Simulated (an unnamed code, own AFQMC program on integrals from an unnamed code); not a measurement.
# The fluorine atom (doublet): AFQMC on the coupled-cluster ladder, cc-pVQZ, part 2 of 2

unnamed code, Gaussian basis, and an in-house AFQMC program on its integrals; all values are calculated; cc-pVQZ, frozen cores.

### 9 CCSDT(Q) on UHF

The input, in.yaml:

```yaml
crystal:
  periodic: [false, false, false]
  atoms:
    - {symbol: F, position_ang: [0.000000, 0.000000, 0.000000]}
basis:
  gaussian: {orbitals: cc-pVQZ}
magnetization: {spin_polarized: true, initial_magnetization: 1}
correlation: {method: ccsdt_q, electrons: outside_noble_gas}
```

Started as:

```bash
dft run in.yaml --threads 1 --pin off --events-out ev --progress --plain --max-ram 24576MiB --backend cuda --devices 0, --max-vram 18GiB
```

Standard output:

```text
Functional definition: HF
  name "HF"
  cite "Fock, Z. Phys. 61, 126 (1930) doi:10.1007/BF01340294"
  parent pbe
  exchange = exact_x
  correlation = 0
576 factors; integrals over basis functions are off by at most 3.0e-8 eV
mean field evaluation 1: about -2704.9650 eV, gradient 9.4e0 eV
mean field evaluation 2: about -2704.9652 eV, gradient 9.4e0 eV
mean field evaluation 4: about -2705.1828 eV, gradient 9.9e-1 eV
mean field evaluation 8: about -2705.1865 eV, gradient 6.7e-4 eV
mean field evaluation 16: about -2705.1864 eV, gradient 7.6e-2 eV
mean field evaluation 32: about -2705.1822 eV, gradient 9.8e-1 eV
mean field evaluation 64: about -2705.1865 eV, gradient 2.1e-4 eV
mean field -2705.18649728 eV, -99.4137701337 hartree, gradient 1.9e-6 eV, S^2 0.753918; 4 other end points of the search recorded, 0 dependent functions left out
1 core orbitals not correlated: weight in the atoms' cores, before any rotation towards them, 1.000 or more for the frozen orbitals, at most 0.000 for the correlated occupied ones
reference -2705.18649728 eV, -99.4137701337 hartree; 4, 3 occupied and 50, 51 virtual orbitals, 576 factors
second order -6.02558280 eV of doubles, -0.00000000 eV of singles
cycle   1  -6.21973070 eV  change   -1.9e-1 eV  update   3.3e-2
cycle   2  -6.38525689 eV  change   -1.7e-1 eV  update   1.2e-2
cycle   3  -6.45254204 eV  change   -6.7e-2 eV  update   5.2e-3
cycle   4  -6.43806514 eV  change    1.4e-2 eV  update   1.7e-3
cycle   5  -6.43882796 eV  change   -7.6e-4 eV  update   8.9e-4
cycle   6  -6.44057693 eV  change   -1.7e-3 eV  update   2.4e-4
cycle   7  -6.44029847 eV  change    2.8e-4 eV  update   4.3e-5
cycle   8  -6.44036505 eV  change   -6.7e-5 eV  update   1.6e-5
cycle   9  -6.44035514 eV  change    9.9e-6 eV  update   4.1e-6
cycle  10  -6.44035437 eV  change    7.8e-7 eV  update   1.1e-6
cycle  11  -6.44035542 eV  change   -1.1e-6 eV  update   3.7e-7
cycle  12  -6.44035517 eV  change    2.5e-7 eV  update   1.1e-7
perturbative correction -0.00250398 eV, -0.0000920197 hartree
Total energy: -2711.62935643 eV, -99.6505408403 hartree
```

Run time: 7 s. Hardware: 1 × NVIDIA H100 80GB HBM3 with 1 thread of AMD EPYC 7R13 (Zen 3), shared host.

From the report: ⟨S²⟩ of the determinant 0.754 (pure doublet: 0.75); correlation -6.4429 eV; T1 0.005; largest double amplitude 0.04.

### 10 Phaseless AFQMC, CISD trial on UHF

It reads the integrals that the CCSD(T) run on this determinant wrote.

Started as:

```bash
afqmc ham --method phaseless --trial cisd --walkers 4000 --populations 20 --least-time 60 --time-step 0.005 --steps-per-block 50 --equilibration-blocks 28 --max-blocks 4000 --target-error 0.0001 --factor-cut 1e-05 --start spin_pure --seed 9517 --release-times 0.24,0.5,1,1.5 --release-step 0.02 --release-every 3 --taylor-order 6
```

Standard output:

```text
orbitals 54  electrons 4 3  factors 339 of 339
reference energy -99.41377013 Eh
CCSD correlation -0.23185591 Eh in 9 cycles, weight of the determinant in the CISD state 0.9632
energy of the start -99.645550 Eh
 block  time / (1/Eh)  mean weight  energy / Eh
     1     0.250  0.9996  -99.647444
     2     0.500  0.9999  -99.648999
     3     0.750  0.9994  -99.650258
     4     1.000  0.9998  -99.650616
     5     1.250  1.0005  -99.650566
     6     1.500  1.0006  -99.650462
     7     1.750  0.9994  -99.650461
     8     2.000  1.0003  -99.650501
     9     2.250  0.9999  -99.650509
    10     2.500  1.0006  -99.650441
    11     2.750  1.0003  -99.650389
    12     3.000  0.9999  -99.650167
    13     3.250  1.0005  -99.650853
    14     3.500  0.9999  -99.650083
    15     3.750  1.0004  -99.650440
    16     4.000  0.9999  -99.650669
    17     4.250  1.0001  -99.650675
    18     4.500  1.0004  -99.650755
    19     4.750  1.0003  -99.650702
    20     5.000  1.0001  -99.650400
    21     5.250  0.9998  -99.650463
    22     5.500  1.0008  -99.650248
    23     5.750  1.0001  -99.650355
    24     6.000  1.0004  -99.650445
    25     6.250  1.0003  -99.650570
    26     6.500  0.9996  -99.650411
    27     6.750  1.0001  -99.650026
    28     7.000  0.9998  -99.650532
    29     7.250  0.9998  -99.650460
    30     7.500  0.9998  -99.650259
    31     7.750  0.9998  -99.650472
    32     8.000  0.9998  -99.650156
    33     8.250  1.0001  -99.649919
    34     8.500  0.9997  -99.650103
    35     8.750  1.0009  -99.650640
    36     9.000  1.0002  -99.650660
    37     9.250  1.0000  -99.650396
    38     9.500  1.0003  -99.650533
    39     9.750  0.9999  -99.650463
    40    10.000  0.9999  -99.650470
    41    10.250  0.9999  -99.650807
    42    10.500  1.0004  -99.653213
    43    10.750  1.0005  -99.651299
    44    11.000  0.9989  -99.650494
    45    11.250  1.0003  -99.650311
    46    11.500  1.0002  -99.650527
    47    11.750  0.9994  -99.650686
    48    12.000  0.9996  -99.650788
    49    12.250  1.0001  -99.650251
    50    12.500  1.0004  -99.650136
    51    12.750  1.0004  -99.650446
    52    13.000  0.9995  -99.650252
    53    13.250  0.9998  -99.650222
    54    13.500  0.9999  -99.650349
    55    13.750  1.0005  -99.651233
    56    14.000  1.0002  -99.651041
    57    14.250  0.9996  -99.650281
    58    14.500  0.9999  -99.650611
    59    14.750  0.9996  -99.650138
    60    15.000  1.0005  -99.650207
    61    15.250  1.0000  -99.650207
    62    15.500  0.9996  -99.650114
    63    15.750  0.9998  -99.649810
    64    16.000  1.0003  -99.650122
    65    16.250  1.0005  -99.650303
    66    16.500  1.0001  -99.650274
    67    16.750  1.0001  -99.649992
    68    17.000  0.9997  -99.650396
    69    17.250  1.0005  -99.649985
    70    17.500  0.9996  -99.650028
    71    17.750  1.0004  -99.650444
    72    18.000  1.0001  -99.650286
    73    18.250  1.0003  -99.650658
    74    18.500  0.9995  -99.650742
    75    18.750  1.0002  -99.650763
    76    19.000  0.9998  -99.650758
    77    19.250  0.9999  -99.650854
    78    19.500  1.0001  -99.650328
error from the spread of 20 populations
released: time / (1/Eh)  energy / Eh  error  mean overlap
  0.24  -99.650474  0.000054  0.9951
  0.50  -99.650553  0.000043  0.9881
  1.00  -99.650564  0.000068  0.9821
  1.50  -99.650435  0.000063  0.9813
energy -99.650478 +/- 0.000070 Eh
```

Energy -2711.6276 ± 0.0019 eV. Caveats: constraint bias not in the error.

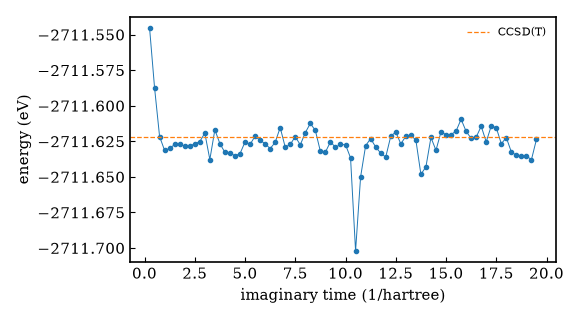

Block energies along the walk.

### 11 Phaseless AFQMC, single-determinant trial on UHF

It reads the integrals that the CCSD(T) run on this determinant wrote.

Started as:

```bash
afqmc ham --method phaseless --trial hf --walkers 4000 --populations 20 --least-time 40 --time-step 0.005 --steps-per-block 20 --equilibration-blocks 112 --max-blocks 4000 --target-error 0.00048 --factor-cut 1e-05 --start spin_pure --seed 5251 --taylor-order 6
```

Standard output:

```text
orbitals 54  electrons 4 3  factors 339 of 339
reference energy -99.41377013 Eh
CCSD correlation -0.23185591 Eh in 9 cycles, weight of the determinant in the CISD state 0.9632
energy of the start -99.413874 Eh
 block  time / (1/Eh)  mean weight  energy / Eh
     1     0.100  1.0023  -99.541094
     2     0.200  1.0026  -99.587469
     3     0.300  1.0019  -99.613318
     4     0.400  1.0024  -99.626825
     5     0.500  1.0011  -99.630290
     6     0.600  1.0010  -99.633332
     7     0.700  1.0009  -99.641354
     8     0.800  1.0006  -99.643387
     9     0.900  1.0001  -99.646764
    10     1.000  1.0003  -99.650137
    13     1.300  0.9999  -99.654087
    19     1.900  0.9997  -99.654764
    25     2.500  1.0003  -99.651495
    31     3.100  0.9997  -99.648081
    37     3.700  0.9997  -99.653563
    43     4.300  1.0000  -99.650058
    49     4.900  1.0005  -99.646321
    55     5.500  1.0001  -99.647187
    61     6.100  1.0004  -99.654163
    67     6.700  0.9997  -99.653073
    73     7.300  0.9998  -99.655275
    79     7.900  1.0000  -99.644366
    85     8.500  0.9999  -99.644346
    91     9.100  0.9998  -99.648148
    97     9.700  0.9995  -99.652306
   103    10.300  0.9998  -99.650563
   109    10.900  0.9993  -99.649484
   115    11.500  1.0006  -99.646953
   121    12.100  1.0002  -99.643615
   127    12.700  1.0003  -99.644378
   133    13.300  0.9993  -99.653025
   139    13.900  1.0001  -99.644458
   145    14.500  1.0003  -99.644966
   151    15.100  1.0002  -99.644304
   157    15.700  1.0007  -99.648933
   163    16.300  0.9997  -99.649420
   169    16.900  0.9998  -99.649940
   175    17.500  0.9994  -99.648830
   181    18.100  0.9994  -99.646628
   187    18.700  1.0004  -99.645612
   193    19.300  1.0000  -99.646031
   199    19.900  1.0003  -99.653466
   205    20.500  0.9998  -99.649617
   211    21.100  0.9993  -99.652627
   217    21.700  0.9997  -99.649921
   223    22.300  0.9994  -99.641543
   229    22.900  0.9999  -99.650192
   235    23.500  1.0004  -99.651331
   241    24.100  1.0002  -99.650060
   247    24.700  0.9995  -99.650008
   253    25.300  0.9997  -99.642927
   259    25.900  0.9997  -99.646832
error from the spread of 20 populations
energy -99.647724 +/- 0.000465 Eh
```

Energy -2711.5527 ± 0.0126 eV. Caveats: constraint bias not in the error.

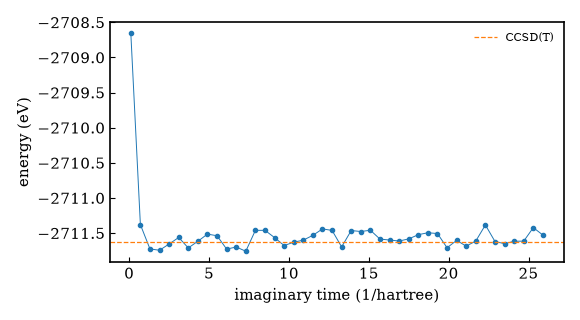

Block energies along the walk.

### 12 AFQMC on the ladder

On the UHF determinant, counted from CCSDT(Q) (a yardstick, not exact):

```
                                                              level  energy (eV)  from CCSDT(Q) (kJ/mol)  statistical error (kJ/mol)
                                                                 HF   -2705.1865                  +621.6                                  
                                                                MP2   -2711.2121                   +40.3                                  
                                                               CCSD   -2711.4956                   +12.9                                  
                                                            CCSD(T)   -2711.6217                    +0.7                                  
                                                           CCSDT(Q)   -2711.6294                     0.0                                  
              Phaseless AFQMC, CISD trial, step 0.005, 4000 walkers   -2711.6276                    +0.2                         0.2
Phaseless AFQMC, single-determinant trial, step 0.005, 4000 walkers   -2711.5527                    +7.4                         1.2
```

The functionals' totals stand on their own zeros and serve differences with other points: PBE -2712.201 eV; r2SCAN -2713.791 eV; PBE0 -2712.387 eV; B3LYP -2714.949 eV; wB97M-V -2714.261 eV; B2PLYP -2713.724 eV.

### 13 What came out

This closing draws on all 2 parts.

```
                                                      quantity              value
                                  CCSD(T) on UHF from CCSDT(Q)        +0.7 kJ/mol
              Phaseless AFQMC, CISD trial on UHF from CCSDT(Q)  +0.2 ± 0.2 kJ/mol
Phaseless AFQMC, single-determinant trial on UHF from CCSDT(Q)  +7.4 ± 1.2 kJ/mol
```

**Reading.** On UHF the phaseless walk with the CISD trial lies +0.2 kJ/mol from CCSDT(Q), within three error bars. A single-determinant trial moves the result by +7.2 kJ/mol. Error bars are statistical and leave out the constraint, the time step and what remains of the start.
